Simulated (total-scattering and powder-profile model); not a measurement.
# How small crystallites broaden the lines of EuCoGe₃

EuCoGe₃ in the tetragonal space group I4mm; a = 4.289 Å and c = 9.859 Å (computed by DFT). The lines were simulated for Cu Kα₁ radiation with everything equal but the crystallites: large ones, ones of 100 nm and 5 nm, and ones with a microstrain of 0.4 %. The left panel shows the shape that the simulation gives one line, without its neighbours; the right one shows the widths of all lines.

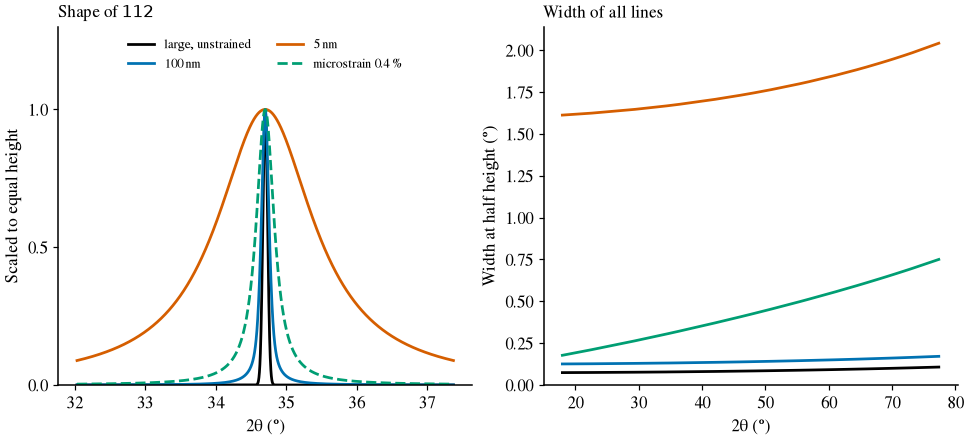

(112) at 34.7° is 0.078° wide for large, unstrained crystallites, which is the instrument's share, and 1.669° for crystallites of 5 nm. Scherrer's formula D = 0.9λ/(β cos θ), with the difference of 1.591° as β, gives 5.2 nm, close to the 5 nm put in. Microstrain, a spread of the lattice constants, broadens lines by 4ε tan θ and so acts most at high angles (0.177° to 0.750° wide over this range at 0.4 %), while the size broadens them by 1/cos θ, nearly evenly at low angles. That difference tells the two apart.
